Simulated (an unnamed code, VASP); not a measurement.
# AlP in two plane-wave programs

Wanted: the spread between two codes on one cell, functional and k mesh.

Calculated with the unnamed code; plane waves, with VASP 6.6.1 beside it; band structure at HSE06 and band structure at PBE0.

### 1. Set-up

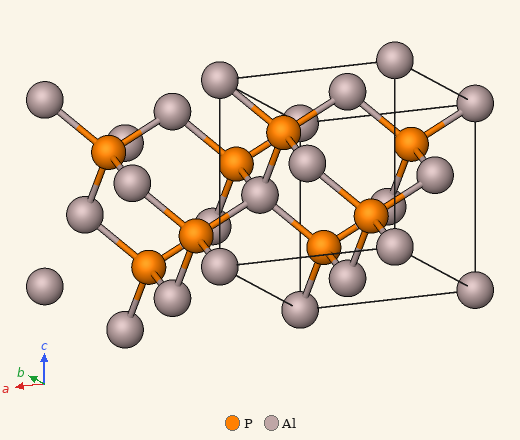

The cell as given, from a free direction (phosphorus orange, aluminium light grey). 2×1×1 cells are drawn. This picture shows the conventional cell, with its axes. Bonds to atoms that aren't drawn are left out. Some periodic images of atoms are drawn too.

### 2. VASP: band structure, HSE06

Levels along a path test the potential and the projectors away from the mesh points.

Lines of VASP's logs that name or quote its potential files are left out.

Input file INCAR:

```
SYSTEM = AlP
PREC = Accurate
ENCUT = 350
EDIFF = 1E-06
NELM = 100
ISMEAR = 0
SIGMA = 0.03
LREAL = .FALSE.
ALGO = Normal
LHFCALC = .TRUE.
AEXX = 0.25
GGA = PE
HFSCREEN = 0.2
LASPH = .TRUE.
NBANDS = 10
PRECFOCK = Fast
LORBIT = 11
LWAVE = .FALSE.
LCHARG = .FALSE.
KPAR = 8
```

Input file POSCAR:

```
AlP
1.0
    0.0000000000      2.7364837130      2.7364837130
    2.7364837130      0.0000000000      2.7364837130
    2.7364837130      2.7364837130      0.0000000000
P Al
1 1
Direct
    0.2500000000      0.2500000000      0.2500000000
    0.0000000000      0.0000000000      0.0000000000
```

Input file KPOINTS:

```
Automatic mesh
0
Gamma
5 5 5
0 0 0
```

Input file KPOINTS_OPT:

```
Line mode
10
Line-mode
Reciprocal
  0.00000000   0.00000000   0.00000000 GAMMA
  0.50000000   0.00000000   0.50000000 X

  0.50000000   0.00000000   0.50000000 X
  0.50000000   0.25000000   0.75000000 W

  0.50000000   0.25000000   0.75000000 W
  0.37500000   0.37500000   0.75000000 K

  0.37500000   0.37500000   0.75000000 K
  0.00000000   0.00000000   0.00000000 GAMMA

  0.00000000   0.00000000   0.00000000 GAMMA
  0.50000000   0.50000000   0.50000000 L

  0.50000000   0.50000000   0.50000000 L
  0.62500000   0.25000000   0.62500000 U

  0.62500000   0.25000000   0.62500000 U
  0.50000000   0.25000000   0.75000000 W

  0.50000000   0.25000000   0.75000000 W
  0.50000000   0.50000000   0.50000000 L

  0.50000000   0.50000000   0.50000000 L
  0.37500000   0.37500000   0.75000000 K

  0.62500000   0.25000000   0.62500000 U
  0.50000000   0.00000000   0.50000000 X
```

PAW data sets: P and Al (PBE family, release 64).

Run with:

```bash
> mpirun -np 8 vasp_std
```

Numbers of over 12 decimals in the logs are rounded to 6 here.

The log of the run:

```text
[banner, memory and clock lines left out]
running    8 mpi-ranks, on    1 nodes
 distrk:  each k-point on    1 cores,    8 groups
 distr:  one band on    1 cores,    1 groups

 POSCAR found type information on POSCAR P Al
 POSCAR found :  2 types and       2 ions
|                                                                             |
|           W    W    AA    RRRRR   N    N  II  N    N   GGGG   !!!           |
|           W    W   A  A   R    R  NN   N  II  NN   N  G    G  !!!           |
|           W    W  A    A  R    R  N N  N  II  N N  N  G       !!!           |
|           W WW W  AAAAAA  RRRRR   N  N N  II  N  N N  G  GGG   !            |
|           WW  WW  A    A  R   R   N   NN  II  N   NN  G    G                |
|           W    W  A    A  R    R  N    N  II  N    N   GGGG   !!!           |
|                                                                             |
|     For optimal performance we recommend to set                             |
|       NCORE = 2 up to number-of-cores-per-socket                            |
|     NCORE specifies how many cores store one orbital (NPAR=cpu/NCORE).      |
|     This setting can greatly improve the performance of VASP for DFT.       |
|     The default, NCORE=1 might be grossly inefficient on modern             |
|     multi-core architectures or massively parallel machines. Do your        |
|     Unfortunately you need to use the default for GW and RPA                |
|     calculations (for HF NCORE is supported but not extensively tested      |
|     yet).                                                                   |
|                                                                             |

 LDA part: xc-table for (Slater+PW92), standard interpolation
 found WAVECAR, reading the header
 POSCAR, INCAR and KPOINTS ok, starting setup
 FFT: planning ... GRIDC
 FFT: planning ... GRID_SOFT
 FFT: planning ... GRID
 reading WAVECAR
 the WAVECAR file was read successfully
 initial charge from wavefunction
 entering main loop
       N       E                     dE             d eps       ncg     rms          rms(c)
DAV:   1    -0.120088349308E+02   -0.12009E+02   -0.10819E+00   256   0.594E+00    0.966E+00
DAV:   2    -0.120139393870E+02   -0.51045E-02   -0.12733E-02   230   0.735E-01    0.631E+00
DAV:   3    -0.120123167789E+02    0.16226E-02   -0.83489E-04   220   0.177E-01    0.376E+00
DAV:   4    -0.120117566771E+02    0.56010E-03   -0.26862E-04   226   0.888E-02    0.222E+00
DAV:   5    -0.120115700804E+02    0.18660E-03   -0.67200E-05   222   0.469E-02    0.129E+00
DAV:   6    -0.120115062309E+02    0.63849E-04   -0.17947E-05   222   0.272E-02    0.739E-01
DAV:   7    -0.120114849633E+02    0.21268E-04   -0.65472E-06   226   0.168E-02    0.420E-01
DAV:   8    -0.120114782252E+02    0.67381E-05   -0.25178E-06   210   0.104E-02    0.238E-01
DAV:   9    -0.120114761952E+02    0.20301E-05   -0.90349E-07   154   0.649E-03    0.137E-01
DAV:  10    -0.120114756595E+02    0.53567E-06   -0.41618E-07   100   0.450E-03
   1 F= -.12011476E+02 E0= -.12011476E+02  d E =-.394193E-11
 Start KPOINTS_OPT (optional k-point list driver)
k-point batch [1-10\100]
       N       E                     dE             ncg
DAV:   1     0.214365626694E+03   -0.10411E+04      200
DAV:   2    -0.464297444905E+01   -0.21901E+03      238
DAV:   3    -0.204493443280E+02   -0.15806E+02      270
DAV:   4    -0.206264952849E+02   -0.17715E+00      264
DAV:   5    -0.206284703111E+02   -0.19750E-02      250
DAV:   6    -0.206284922357E+02   -0.21925E-04      258
DAV:   7    -0.206284929782E+02   -0.74250E-06      258
[...]
k-point batch [91-100\100]
       N       E                     dE             ncg
DAV:   1     0.595010207680E+02   -0.25126E+04      216
DAV:   2    -0.906344905778E+02   -0.15014E+03      260
DAV:   3    -0.968256605100E+02   -0.61912E+01      282
DAV:   4    -0.969031731830E+02   -0.77513E-01      304
DAV:   5    -0.969037766639E+02   -0.60348E-03      308
DAV:   6    -0.969037795636E+02   -0.28997E-05      296
DAV:   7    -0.969037795810E+02   -0.17459E-07      272
```

Hardware: 8 MPI ranks of Intel Xeon Platinum 8488C (Sapphire Rapids), shared host.

OUTCAR, selected parts (step 2):

```text
ion  position               nearest neighbor table
   1  0.250  0.250  0.250-   2 2.37   2 2.37   2 2.37   2 2.37
   2  0.000  0.000  0.000-   1 2.37   1 2.37   1 2.37   1 2.37

  LATTYP: Found a face centered cubic cell.
 ALAT       =     5.4729674260

 Subroutine GETGRP returns: Found 24 space group operations
 (whereof 24 operations were pure point group operations)

The static configuration has the point symmetry T_d .

 Found     10 irreducible k-points:

   k-points           NKPTS =     10   k-points in BZ     NKDIM =    125   number of bands    NBANDS=     10

   dimension x,y,z NGX =    24 NGY =   24 NGZ =   24
   dimension x,y,z NGXF=    48 NGYF=   48 NGZF=   48

   ENCUT  =  350.0 eV  25.72 Ry    5.07 a.u.   5.90  5.90  5.90*2*pi/ulx,y,z

   NELECT =       8.0000    total number of electrons

 k-points in reciprocal lattice and weights: Automatic mesh
   0.00000000  0.00000000  0.00000000       0.008
   0.20000000  0.00000000  0.00000000       0.064
   0.40000000  0.00000000  0.00000000       0.064
   0.20000000  0.20000000  0.00000000       0.048
   0.40000000  0.20000000  0.00000000       0.192
  -0.40000000  0.20000000  0.00000000       0.192
  -0.20000000  0.20000000  0.00000000       0.096
   0.40000000  0.40000000  0.00000000       0.048
  -0.40000000  0.40000000  0.00000000       0.096
  -0.40000000  0.40000000  0.20000000       0.192

  exchange ACFDT corr.  =         0.00000000  see jH, gK, PRB 81, 115126

 average (electrostatic) potential at core
       1 -79.0837       2 -71.1921

 E-fermi :   4.1622

 k-point     1 :       0.0000    0.0000    0.0000
  band No.  band energies     occupation
      1      -8.6995      2.00000
      2       4.0333      2.00000
      3       4.0333      2.00000
      4       4.0333      2.00000
      5       8.2200      0.00000
      6       9.5345      0.00000
      7       9.5345      0.00000
      8       9.5345      0.00000
      9      14.0654      0.00000
    ...

 k-point     2 :       0.2000    0.0000    0.0000
  band No.  band energies     occupation
      1      -8.2254      2.00000
      2       1.4458      2.00000
      3       3.6842      2.00000
      4       3.6842      2.00000
      5       8.4262      0.00000
      6      10.1034      0.00000
      7      10.1034      0.00000
      8      11.2186      0.00000
      9      13.3275      0.00000
    ...

 k-point     3 :       0.4000    0.0000    0.0000
  band No.  band energies     occupation
      1      -7.1286      2.00000
      2      -1.5167      2.00000
      3       3.2553      2.00000
      4       3.2553      2.00000
      5       7.7723      0.00000
      6       9.9064      0.00000
      7       9.9064      0.00000
      8      13.3173      0.00000
      9      15.4043      0.00000
    ...

  energy-cutoff  :      350.00
  volume of cell :       40.98
      direct lattice vectors                 reciprocal lattice vectors
     0.000000000  2.736483713  2.736483713    -0.182716235  0.182716235  0.182716235
     2.736483713  0.000000000  2.736483713     0.182716235 -0.182716235  0.182716235
     2.736483713  2.736483713  0.000000000     0.182716235  0.182716235 -0.182716235

 POSITION                                       TOTAL-FORCE (eV/Angst)
 -----------------------------------------------------------------------------------
      1.36824      1.36824      1.36824         0.000000      0.000000      0.000000
      0.00000      0.00000      0.00000        -0.000000     -0.000000     -0.000000
 -----------------------------------------------------------------------------------
    total drift:                               -0.000003     -0.000003     -0.000003

  FREE ENERGIE OF THE ION-ELECTRON SYSTEM (eV)
  ---------------------------------------------------
  free  energy   TOTEN  =       -12.0114756595 eV

  energy  without entropy=      -12.0114756595  energy(sigma->0) =      -12.01147566

 total charge
# of ion       s       p       d       tot
------------------------------------------
    1        1.004   1.614   0.000   2.617
    2        0.448   0.400   0.000   0.847
--------------------------------------------------
tot          1.451   2.013   0.000   3.464

[... 3 further parts left out ...]
```

### 3. The unnamed code: band structure, HSE06

The unnamed code runs on its default PAW (the set named soft_2) files.

The same cell, functional, mesh and smearing now go to the unnamed code, which takes its cutoff from its data sets.

Input file input.yaml:

```yaml
crystal:
  lattice:
    - [0.0, 2.736483713, 2.736483713]
    - [2.736483713, 0.0, 2.736483713]
    - [2.736483713, 2.736483713, 0.0]
  atoms:
    - { symbol: P, position: [0.25, 0.25, 0.25] }
    - { symbol: Al, position: [0.0, 0.0, 0.0] }
hamiltonian:
  xc: { exchange: pbe, correlation: pbe, exx: { coeff: 0.25, omega: 0.2 } }
  pseudopotentials: { kind: paw }
kpoints:
  mp_grid: { grid: [5, 5, 5] }
  band_path:
    path:
      - [0.0, 0.0, 0.0]
      - [0.5, 0.0, 0.5]
      - [0.5, 0.22222, 0.72222]
      - [0.40278, 0.34722, 0.75]
      - [0.125, 0.125, 0.25]
      - [0.27778, 0.27778, 0.27778]
      - [0.55556, 0.38889, 0.55556]
      - [0.58333, 0.25, 0.66667]
      - [0.5, 0.30556, 0.69444]
      - [0.48611, 0.48611, 0.52778]
      - [0.625, 0.25, 0.625]
      - [0.5, 0.0, 0.5]
    npoints: 1
scf:
  occupations: { method: gaussian, width: 0.03 }
  n_extra_bands: 7
output:
  forces: true
  stress: true
  eigenvalues: true
  write_density: true
  write_potential: true
  elf: true
  volumetric_format: npy
```

Run with:

```bash
> dft run input.yaml --threads 4 --pin off --max-ram 9216MiB --backend cpu --events-out ev --progress --plain --runs-dir out
```

The log of the run:

```text
Warning: output.stress: scf.convergence.dr2_threshold = 1e-7 eV (the SCF's general default) is looser than the 2e-10 eV advised for a printed stress (1e-10 eV for each atom of the cell: 2). What an SCF threshold leaves in a stress goes as its square root, and in the free energy as the threshold itself, and one threshold admits the most on a small cell: [figures from the program's tests cut] Set scf.convergence.dr2_threshold to 2e-10 eV or tighter. The threshold is an SCF's pass mark: one that does not reach it within its budget of iterations ends unconverged, or closes short of it on a stop that the run arms, and scf.convergence.dr2_threshold's page says what that costs each kind of run
Warning: output.stress: scf.exx.energy_threshold = 1e-6 eV is looser than the 2e-8 eV advised for a stress under a hybrid functional (1e-8 eV for each atom of the cell: 2). Every SCF of the exchange loop can meet its threshold on dr2 while the loop round them stops early: no threshold on dr2 bounds what that leaves in the stress. Set scf.exx.energy_threshold to 2e-8 eV or tighter. The threshold is the loop's pass mark: a loop that does not reach it within its budget of cycles ends unconverged, and scf.exx.energy_threshold's page has the law
scf.n_extra_bands = 7 over 4 filled bands (N_el = 8.0): the run solves 11 bands
Engine: dft, aarch64-unknown-linux-gnu
Pseudopotentials: kind: paw
Pseudopotential: P, paw, valence charge 5, recommended cutoff 420 eV (normal), P.paw
Pseudopotential: Al, paw, valence charge 3, recommended cutoff 420 eV (normal), Al.paw
Functional definition: unnamed
  parameter a_1 = 0.25
  parameter omega_1 = 0.2/angstrom
  exchange = pbe_x + (-a_1)*pbe_x_sr(omega_1) + a_1*exact_x_sr(omega_1)
  correlation = pbe_c
Crystal: 2 atoms, lattice volume = 40.983 Å³
Basis set: ecut = 420 eV, 821 PW (Γ), exchange–correlation on 54×54×54 points (8 copies of the dense FFT grid, shifted against one another)
Bands: 11, of which v1, the nominal top of the filled ones, is band 4 counted from 1 (3 counted from 0)
Symmetry: 24 space group operations
Space group: F-43m (ITA 216), of the structure as read, at distance tolerance 3.4e-5 Å
k-points: 10 of 125 (time reversal used)
Non-local potential: P, projectors of the file, l = 0: 2, l = 1: 2, l = 2: 2
Non-local potential: Al, projectors of the file, l = 0: 2, l = 1: 2, l = 2: 1
PAW form: soft (Blöchl's): semilocal exchange-correlation on the pseudo side does not see the compensation charge
PAW frozen core: P, regenerated for the run's functional, and the local potential with it (the file was generated under x = pbe(κ = 0.804, μ = 0.219515), c = pbe(β = 0.066725))
PAW frozen core: Al, regenerated for the run's functional, and the local potential with it (the file was generated under x = pbe(κ = 0.804, μ = 0.219515), c = pbe(β = 0.066725))
PAW one-centre angular grid: P, 110 points (default); XC on 64 Gauss nodes
PAW one-centre angular grid: Al, 110 points (default); XC on 64 Gauss nodes
Initial density: superposition of atomic densities (neutral atoms: chi_scale 0, normalization atom), corrected by the library's trained network
Initial wavefunctions: pseudopotential atomic-orbital guess
Functional: x = pbe(κ = 0.804, μ = 0.219515), c = pbe(β = 0.066725), warm-up for x = pbe(κ = 0.804, μ = 0.219515) + 0.25 (exact − pbe) at short range (hse, ω = 0.2 Å⁻¹), c = pbe(β = 0.066725)
SCF iter   1: F=—  HF=-1294.406408 eV  |F-HF|=—  |Δ(HF+E_count)|=         —  Δρ=8.98e-4  dr2=5.10e-4  ethr=1.77e-3  ⟨swp⟩=9.4  Hψ=603  notcnv=0
preconditioner: auto → none  [insulator: Δε(μ)=1.816 eV  Ē_g=12.238 eV  σ=0.030 eV  W_gap=1.00  n_scr=8 (ndim 8)  ℏωp=16.4 eV  f_vac=0.000  D(μ)=0.00/eV (n_scr^D=0)]
iter 2 solved again at ethr=3.02e-7 eV; its pass at ethr=6.37e-6 eV (dr2=2.42e-5 eV) is discarded
SCF iter   2: F=-1294.406454 eV  HF=-1294.406415 eV  |F-HF|=3.90e-5  |Δ(HF+E_count)|=   7.05e-6  Δρ=2.96e-4  dr2=2.44e-5  ethr=3.02e-7  ⟨swp⟩=2.4  Hψ=431  notcnv=0  defer=2
SCF 1 stopped early in 2 iterations: F = -1294.406454 eV  dr2 = 2.44e-5
  greatest PAW one-centre occupation: 0.779 electrons in one spin orbital (limit 2), on the P atom at site 0 (counted from 0), in its partial waves of l = 0
Initial density: handed on by an earlier stage of this run
Initial wavefunctions: those handed on with the density
Functional: x = pbe(κ = 0.804, μ = 0.219515) + 0.25 (exact − pbe) at short range (hse, ω = 0.2 Å⁻¹), c = pbe(β = 0.066725)
Exchange kernel: α = 0.2500, screened, ω = 0.2000 Å⁻¹, Wigner–Seitz truncation, v(0) = 1124.6041 eV·Å³, q-mesh 5×5×5, nearest image of the exchange supercell L = 19.35 Å, pair-density grid 15×15×15, without the augmentation charges, whose exchange is taken in its separable form by FFT convolution over the k-point mesh (sized by the pseudopotential files, 24×24×24 at the most), smooth part of the exact exchange by density-matrix convolution
Frozen-core exchange: fock
SCF iter   1: F=—  HF=-1295.426616 eV  |F-HF|=—  |Δ(HF+E_count)|=         —  Δρ=2.43e-3  dr2=2.17e-3  ethr=3.05e-6  ⟨swp⟩=7.7  Hψ=574  notcnv=0
preconditioner: auto → none  [insulator: Δε(μ)=2.533 eV  Ē_g=13.819 eV  σ=0.030 eV  W_gap=1.00  n_scr=8 (ndim 8)  ℏωp=16.4 eV  f_vac=0.000  D(μ)=0.00/eV (n_scr^D=0)]
SCF iter   2: F=—  HF=-1295.425634 eV  |F-HF|=—  |Δ(HF+E_count)|=   9.82e-4  Δρ=1.13e-3  dr2=5.75e-4  ethr=3.05e-6  ⟨swp⟩=3.0  Hψ=187  notcnv=0
SCF iter   3: F=—  HF=-1295.427401 eV  |F-HF|=—  |Δ(HF+E_count)|=   1.77e-3  Δρ=4.14e-4  dr2=7.75e-5  ethr=3.05e-6  ⟨swp⟩=3.3  Hψ=193  notcnv=0  defer=1
SCF iter   4: F=—  HF=-1295.427377 eV  |F-HF|=—  |Δ(HF+E_count)|=   2.41e-5  Δρ=5.40e-5  dr2=4.47e-6  ethr=8.50e-7  ⟨swp⟩=2.2  Hψ=157  notcnv=0
SCF iter   5: F=-1295.427399 eV  HF=-1295.427400 eV  |F-HF|=7.12e-7  |Δ(HF+E_count)|=   2.25e-5  Δρ=5.61e-5  dr2=1.26e-6  ethr=1.24e-8  ⟨swp⟩=4.4  Hψ=318  notcnv=0  defer=1
SCF 2 stopped early in 5 iterations: F = -1295.427399 eV  dr2 = 1.26e-6
  greatest PAW one-centre occupation: 0.774 electrons in one spin orbital (limit 2), on the P atom at site 0 (counted from 0), in its partial waves of l = 0
hybrid outer 1: dexx = +2.165e-3 eV, tail = 3.32e-6 eV
Exchange kernel: α = 0.2500, screened, ω = 0.2000 Å⁻¹, Wigner–Seitz truncation, v(0) = 1124.6041 eV·Å³, q-mesh 5×5×5, nearest image of the exchange supercell L = 19.35 Å, pair-density grid 15×15×15, without the augmentation charges, whose exchange is taken in its separable form by FFT convolution over the k-point mesh (sized by the pseudopotential files, 24×24×24 at the most), smooth part of the exact exchange by density-matrix convolution
Frozen-core exchange: fock
SCF iter   1: F=—  HF=-1295.427412 eV  |F-HF|=—  |Δ(HF+E_count)|=         —  Δρ=1.40e-5  dr2=8.23e-8  ethr=2.07e-7  ⟨swp⟩=5.3  Hψ=312  notcnv=0
preconditioner: auto → none  [insulator: Δε(μ)=2.564 eV  Ē_g=13.825 eV  σ=0.030 eV  W_gap=1.00  n_scr=8 (ndim 8)  ℏωp=16.4 eV  f_vac=0.000  D(μ)=0.00/eV (n_scr^D=0)]
SCF iter   2: F=-1295.427412 eV  HF=-1295.427412 eV  |F-HF|=3.93e-11  |Δ(HF+E_count)|=   1.05e-8  Δρ=3.29e-6  dr2=3.67e-9  ethr=1.01e-9  ⟨swp⟩=3.0  Hψ=187  notcnv=0
SCF 3 converged in 2 iterations: F = -1295.427412 eV  dr2 = 3.67e-9
  Residual-converged pass: ⟨swp⟩=3.3  Hψ=193  notcnv=0  max |occ|·‖R‖ = 1.3e-6 eV (tolerance 2.4e-6 eV)  dr2=4.01e-9  dr2_onsite=1.74e-10  max |Δocc| = 0.0e0
hybrid outer 2: dexx = +1.662e-8 eV, tail = 7.92e-9 eV, Δε = 1.37e-3 eV (about 1.17e-4 eV left of the loop's levels)
NSCF: frozen V_eff on 12 k-points
hybrid SCF converged: 2 outer / 7 inner (+2 warm-up), last move |dexx| = 1.66e-8 eV, tail = 7.92e-9 eV
Stability not checked: this state was not tested for a lower state beside it, because the functional holds exact exchange (a hybrid, or Hartree-Fock), whose exchange loop this test does not read (fock_operator; see scf.lower_state_search)
Free energy (F): -1295.427412 eV
Frozen-core exchange: fock
Harris-Foulkes:  -1295.427412 eV  (|F-HF|=3.93e-11)
Internal energy: -1295.427412 eV  (E = F + TS)
E sigma→0 (E₀):  -1295.427412 eV
Fermi energy:    5.779831 eV
--- Per-component energies (eV) ---
  E_band       = -2.984091
  E_kinetic    = 93.907154
  E_local      = -82.276610  (includes V_loc(G=0)·N_el)
  E_nonlocal   = 43.783746
  E_hartree    = 25.264677
  E_xc         = -82.846463
  E_vxc        = -73.451189  (∫ρ·V_xc dr)
  E_exx        = -11.977688  (= α·E_x^exact, valence–valence)
  E_paw        = -1044.441684  (= ΣΔE_a)
  E_vpaw       = -11.521203  (= ΣTr[D̂ρ^β])
  E_aug_tail   = 0.000001  (compensation charges beyond the density's cutoff)
  E_ewald      = -236.719938
  E_core_change = -0.120604  (= ΣΔE_core)
  E_smearing   = -0.000000  (= −TS)
  E_closure    = -0.000002  (closes the sum)
  Σ components = -1295.427412   (vs F -1295.427412, Δ=0.00e0)
--- Forces (eV/Å), atoms counted from 1 ---
  atom   1  P     -0.00000000     0.00000000    -0.00000000
  atom   2  Al     0.00000000    -0.00000000     0.00000000
  max |Σ_I F_I| component: 2.31e-17 eV/Å
--- Stress (GPa, compression-positive) ---
        0.231283       0.000000       0.000000
        0.000000       0.231283       0.000000
       -0.000000       0.000000       0.231283
  P = ⅓ Tr σ = 0.2313 GPa (2.313 kbar)
--- Band table (eV; the first three rows and the last of 10) ---
  k-point 0: bands = [-8.2109, 4.4981, 4.4981, 4.4981, 8.7090, 10.0149, 10.0149, 10.0149, ... 3 higher]
  k-point 1: bands = [-7.7378, 1.9216, 4.1521, 4.1521, 8.9113, 10.5770, 10.5770, 11.6931, ... 3 higher]
  k-point 2: bands = [-6.6439, -1.0340, 3.7263, 3.7263, 8.2569, 10.3675, 10.3675, 13.7762, ... 3 higher]
  k-point 9: bands = [-5.8527, -0.7674, 1.1472, 2.1619, 9.3375, 10.5899, 11.2040, 14.3069, ... 3 higher]
```

Elapsed: 21 s, on 4 threads of Arm Neoverse V1, shared host; peak memory 0.62 GiB; 67 s of CPU time.

(Part 1 of 2 ends here.)

[Lines on the potential files, build, host, timing and source positions are cut from VASP's logs without a mark.]

[Logs are printed without paths, hosts, clocks, repeated set-up lines and the standing remarks that a program may print on its own settings, such as how far it seeks lower states.]

[Hosts, paths, dates, database ids (printed as entryN), source tags and the programs' standing remarks are cut or masked in the printed files.]
